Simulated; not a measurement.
# BH4 (doublet): from Hartree-Fock to the top rungs at distance B1–H4 along a hydrogen transfer = 1.412 Å, cc-pVDZ, part 2 of 2

Gaussian basis; cc-pVDZ, core rule «outside noble gas», up to 1 orbitals frozen. The steps go on from the part before.

**12. CASSCF and NEVPT2, 3 electrons in 3 orbitals**

File in.yaml:

```yaml
crystal:
  periodic: [false, false, false]
  atoms:
    - {symbol: B, position_ang: [-0.181146, 0.000000, 0.000000]}
    - {symbol: H, position_ang: [-0.777880, 1.033571, 0.000000]}
    - {symbol: H, position_ang: [-0.777880, -1.033571, 0.000000]}
    - {symbol: H, position_ang: [1.230854, 0.000000, 0.000000]}
    - {symbol: H, position_ang: [2.267854, 0.000000, 0.000000]}
basis:
  gaussian: {orbitals: cc-pVDZ}
magnetization: {spin_polarized: false, initial_magnetization: 1}
correlation: {method: sc_nevpt2, electrons: outside_noble_gas, active_space: {window: {electrons: 3, orbitals: 3}}}
```

Started as:

```sh
$ dft run in.yaml --threads 1 --pin off --events-out ev --progress --plain --max-ram 2816MiB --backend cpu
```

Log:

```text
Functional definition: HF
  name "HF"
  cite "Fock, Z. Phys. 61, 126 (1930) doi:10.1007/BF01340294"
  parent pbe
  exchange = exact_x
  correlation = 0
303 factors; integrals over basis functions are off by at most 1.1e-3 eV
mean field evaluation 1: about -729.8473 eV, gradient 9.5e0 eV
mean field evaluation 2: about -729.8471 eV, gradient 9.5e0 eV
mean field evaluation 4: about -730.5548 eV, gradient 9.7e-1 eV
mean field evaluation 8: about -730.5894 eV, gradient 1.2e-2 eV
mean field -730.58942560 eV, -26.8486661796 hartree, gradient 1.9e-6 eV, S^2 0.750000; 0 other end points of the search recorded, 0 dependent functions left out
reference -730.58942560 eV, -26.8486661796 hartree; 5, 4 occupied and 29, 30 virtual orbitals, 303 factors
state -731.22888157 eV, -26.8721657529 hartree
state -731.22888157 eV, -26.8721657529 hartree; corrected -733.59821737 eV, -26.9592372375 hartree
state -730.94886502 eV, -26.8618753347 hartree
state -730.94886502 eV, -26.8618753347 hartree; corrected -733.52434028 eV, -26.9565223046 hartree
state -731.22888157 eV, -26.8721657529 hartree; corrected -733.59821737 eV, -26.9592372375 hartree
Total energy: -733.59821737 eV, -26.9592372375 hartree
```

Wall time 0.46 s (1 thread of AMD EPYC 7R13, shared host).

From the report: 9 determinants; active occupations 1.97, 1.00, 0.03.

**13. CASSCF and MRCISD+Q, 7 electrons in 8 orbitals**

in.yaml, as its differences from that of step 12:

```diff
@@ -11,2 +11,2 @@
 magnetization: {spin_polarized: false, initial_magnetization: 1}
-correlation: {method: sc_nevpt2, electrons: outside_noble_gas, active_space: {window: {electrons: 3, orbitals: 3}}}
+correlation: {method: fic_mrcisd_q, electrons: outside_noble_gas, active_space: {window: {electrons: 7, orbitals: 8}, shells: [{species: B, l: s, shell: 2}, {species: B, l: p, shell: 2}, {species: H, l: s, shell: 1}]}}
```

Launched as before.

Log (excerpt; [...] marks lines left out):

```text
Functional definition: HF
  name "HF"
  cite "Fock, Z. Phys. 61, 126 (1930) doi:10.1007/BF01340294"
  parent pbe
[...]
604 factors; integrals over basis functions are off by at most 1.7e-7 eV
[...]
mean field -730.58942796 eV, -26.8486662661 hartree, gradient 1.9e-6 eV, S^2 0.750000; 0 other end points of the search recorded, 0 dependent functions left out
reference -730.58942796 eV, -26.8486662661 hartree; 5, 4 occupied and 29, 30 virtual orbitals, 604 factors
state -732.21276744 eV, -26.9083228919 hartree
contracted CI cycle   1: correlation 0.00000000 eV, 0.0000000000 hartree, residual 1.17e1 eV
contracted CI cycle   2: correlation -1.96830926 eV, -0.0723340310 hartree, residual 2.58e0 eV
contracted CI cycle   3: correlation -2.06272971 eV, -0.0758039188 hartree, residual 5.53e-1 eV
contracted CI cycle   4: correlation -2.06701761 eV, -0.0759614963 hartree, residual 1.31e-1 eV
contracted CI cycle   5: correlation -2.06724464 eV, -0.0759698392 hartree, residual 3.00e-2 eV
contracted CI cycle   6: correlation -2.06725651 eV, -0.0759702756 hartree, residual 6.99e-3 eV
contracted CI cycle   7: correlation -2.06725717 eV, -0.0759702997 hartree, residual 1.66e-3 eV
contracted CI cycle   8: correlation -2.06725721 eV, -0.0759703011 hartree, residual 4.19e-4 eV
state -732.21276744 eV, -26.9083228919 hartree; corrected -734.35715106 eV, -26.9871275362 hartree
Total energy: -734.35715106 eV, -26.9871275362 hartree
Checks for a lower state left out: starts, orbital_swaps
```

Run time: 3 s. Hardware: 1 thread of AMD EPYC 7R13, shared host; peak memory 0.25 GiB.

From the report: 990 determinants; active occupations 1.98, 1.98, 1.97, 1.00, 0.03, 0.02, 0.02, 0.01.

**14. CASSCF and NEVPT2, 7 electrons in 8 orbitals**

in.yaml, as its differences from that of step 13:

```diff
@@ -11,2 +11,2 @@
 magnetization: {spin_polarized: false, initial_magnetization: 1}
-correlation: {method: fic_mrcisd_q, electrons: outside_noble_gas, active_space: {window: {electrons: 7, orbitals: 8}, shells: [{species: B, l: s, shell: 2}, {species: B, l: p, shell: 2}, {species: H, l: s, shell: 1}]}}
+correlation: {method: sc_nevpt2, electrons: outside_noble_gas, active_space: {window: {electrons: 7, orbitals: 8}, shells: [{species: B, l: s, shell: 2}, {species: B, l: p, shell: 2}, {species: H, l: s, shell: 1}]}}
```

Same command.

Log:

```text
Functional definition: HF
  name "HF"
  cite "Fock, Z. Phys. 61, 126 (1930) doi:10.1007/BF01340294"
  parent pbe
  exchange = exact_x
  correlation = 0
604 factors; integrals over basis functions are off by at most 1.7e-7 eV
mean field evaluation 1: about -729.8473 eV, gradient 9.5e0 eV
mean field evaluation 2: about -729.8471 eV, gradient 9.5e0 eV
mean field evaluation 4: about -730.5548 eV, gradient 9.7e-1 eV
mean field evaluation 8: about -730.5894 eV, gradient 1.2e-2 eV
mean field -730.58942796 eV, -26.8486662661 hartree, gradient 1.9e-6 eV, S^2 0.750000; 0 other end points of the search recorded, 0 dependent functions left out
reference -730.58942796 eV, -26.8486662661 hartree; 5, 4 occupied and 29, 30 virtual orbitals, 604 factors
state -732.21276744 eV, -26.9083228919 hartree
state -732.21276744 eV, -26.9083228919 hartree; corrected -733.75252528 eV, -26.9649079487 hartree
Total energy: -733.75252528 eV, -26.9649079487 hartree
Checks for a lower state left out: starts, orbital_swaps
```

It took 1.9 s on 1 thread of AMD EPYC 7R13, shared host.

From the report: 990 determinants; active occupations 1.98, 1.98, 1.97, 1.00, 0.03, 0.02, 0.02, 0.01.

**15. Full CI**

in.yaml, as its differences from that of step 14:

```diff
@@ -11,2 +11,2 @@
 magnetization: {spin_polarized: false, initial_magnetization: 1}
-correlation: {method: sc_nevpt2, electrons: outside_noble_gas, active_space: {window: {electrons: 7, orbitals: 8}, shells: [{species: B, l: s, shell: 2}, {species: B, l: p, shell: 2}, {species: H, l: s, shell: 1}]}}
+correlation: {method: fci, electrons: outside_noble_gas}
```

Started as:

```sh
$ dft run in.yaml --threads 2 --pin off --events-out ev --progress --plain --max-ram 16896MiB --backend cuda --devices 0, --max-vram 18GiB
```

Log:

```text
Functional definition: HF
  name "HF"
  cite "Fock, Z. Phys. 61, 126 (1930) doi:10.1007/BF01340294"
  parent pbe
  exchange = exact_x
  correlation = 0
604 factors; integrals over basis functions are off by at most 1.7e-7 eV
mean field evaluation 1: about -729.8473 eV, gradient 9.5e0 eV
mean field evaluation 2: about -729.8471 eV, gradient 9.5e0 eV
mean field evaluation 4: about -730.5548 eV, gradient 9.7e-1 eV
mean field evaluation 8: about -730.5894 eV, gradient 1.2e-2 eV
mean field -730.58942796 eV, -26.8486662661 hartree, gradient 1.9e-6 eV, S^2 0.750000; 0 other end points of the search recorded, 0 dependent functions left out
mean field evaluation 16: about -730.6138 eV, gradient 3.2e0 eV
1 core orbitals not correlated: weight in the atoms' cores, before any rotation towards them, 1.000 or more for the frozen orbitals, at most 0.000 for the correlated occupied ones
reference -730.58942796 eV, -26.8486662661 hartree; 4, 3 occupied and 29, 30 virtual orbitals, 604 factors
state -734.36613792 eV, -26.9874577972 hartree
Total energy: -734.36613792 eV, -26.9874577972 hartree
```

Wall time 10 s (1 × H100 (card shared with other runs) with 2 threads of AMD EPYC 7R13, shared host); peak host memory 0.88 GiB.

From the report: 55,991,320 determinants, symmetry A1.

**16. Natural occupations**

Natural occupations of the FCI state about the gap (report; correlated orbitals 1 to 10): 1.960, 1.956, 1.949, 0.993, 0.029, 0.019, 0.018, 0.017, 0.009, 0.009. The count of effectively unpaired electrons, Σ n²(2 − n)², is 1.03; a single determinant of this spin has 1.

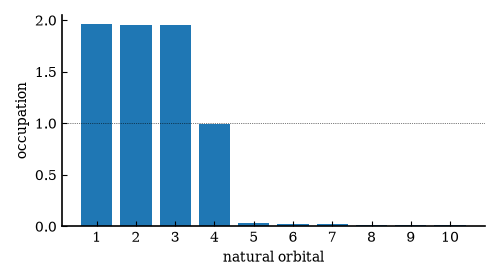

Natural occupations of the FCI state.

**17. Misses and costs**

The yardstick is full CI for this spin, exact in this basis with these frozen cores. Rows without a time come out of other runs: HF, MP2 and CCSD of CCSD(T), CCSDT of CCSDT(Q), CASSCF and MRCISD of the multireference runs. The times of RCCSD(T), UCCSD(T) include forces.

```tsv
method	energy from the lowest RHF (kJ/mol)	from FCI (kJ/mol)	time
RHF	0.0	+364.4	
UHF	-20.3	+344.1	
RMP2	-283.4	+81.0	
UMP2	-282.4	+82.0	
CISD	-343.2	+21.2	0.55 s
RCCSD	-357.0	+7.4	
UCCSD	-357.4	+7.0	
RCCSD(T)	-362.8	+1.6	1.2 s
UCCSD(T)	-362.8	+1.6	0.98 s
BCCD(T)	-362.8	+1.6	1.5 s
RCCSDT	-364.2	+0.2	
UCCSDT	-364.2	+0.2	
RCCSDT(Q)	-364.4	0.0	4.5 s
UCCSDT(Q)	-364.4	0.0	4.4 s
RCCSDTQ	-364.4	0.0	9 s (GPU)
UCCSDTQ	-364.4	0.0	9.5 s (GPU)
CASSCF pair	-61.7	+302.7	
NEVPT2 pair	-290.3	+74.1	0.46 s
CASSCF valence	-156.6	+207.8	
NEVPT2 valence	-305.2	+59.2	1.9 s
MRCISD valence	-356.1	+8.3	
MRCISD+Q valence	-363.5	+0.9	3 s
FCI	-364.4	0	10 s (GPU)
```

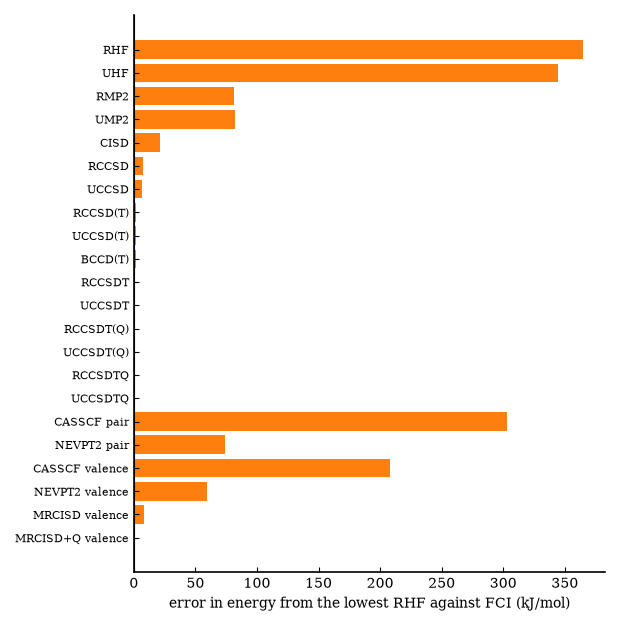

Error of each method against FCI.

Some runs used a GPU and others CPU threads alone; cost is compared among the CPU runs only.

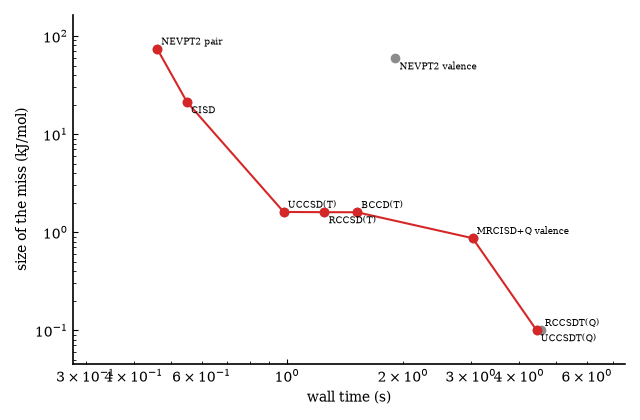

Miss against cost. Red marks the levels that no quicker level drawn beats. Misses under 0.1 kJ/mol are drawn at that value. Times are from a shared host.

Not comparable, so not listed: CASSCF and MRCISD+Q, 3 electrons in 3 orbitals (they don't share determinant, frozen orbitals or solution with the rows shown, or repeat one).

**18. What came out**

This closing draws on all 2 parts.

```
                         quantity                                                                                                  value
         FCI below the RHF energy                                                                                             -3.7767 eV
                    RMP2 from FCI                                                                                           +81.0 kJ/mol
                    UMP2 from FCI                                                                                           +82.0 kJ/mol
                   RCCSD from FCI                                                                                            +7.4 kJ/mol
                RCCSD(T) from FCI                                                                                            +1.6 kJ/mol
                UCCSD(T) from FCI                                                                                            +1.6 kJ/mol
               RCCSDT(Q) from FCI                                                                                             0.0 kJ/mol
               UCCSDT(Q) from FCI                                                                                             0.0 kJ/mol
             NEVPT2 pair from FCI                                                                                           +74.1 kJ/mol
          NEVPT2 valence from FCI                                                                                           +59.2 kJ/mol
        MRCISD+Q valence from FCI                                                                                            +0.9 kJ/mol
levels within 1 kcal/mol (43 meV)  RCCSD(T), UCCSD(T), BCCD(T), RCCSDT, UCCSDT, RCCSDT(Q), UCCSDT(Q), RCCSDTQ, UCCSDTQ, MRCISD+Q valence
                    T1 diagnostic                                                                                                  0.025
   effectively unpaired electrons                                                                                                   1.03
```

In words: RCCSD(T) misses by +1.6 kJ/mol, 0.4 % of the correlation energy. One determinant dominates. Of the multireference levels listed MRCISD+Q valence comes nearest in total energy (+0.9 kJ/mol), which doesn't show that its space is the better one. These misses are within one basis, not against nature; the frozen cores of restricted and unrestricted runs differ, which can shift their rows.

UCCSDT(Q) reaches 0.0 kJ/mol from the reference in 4.4 s; the quickest level in the cost chart, NEVPT2 pair, takes 0.46 s and misses by 74.1 kJ/mol.
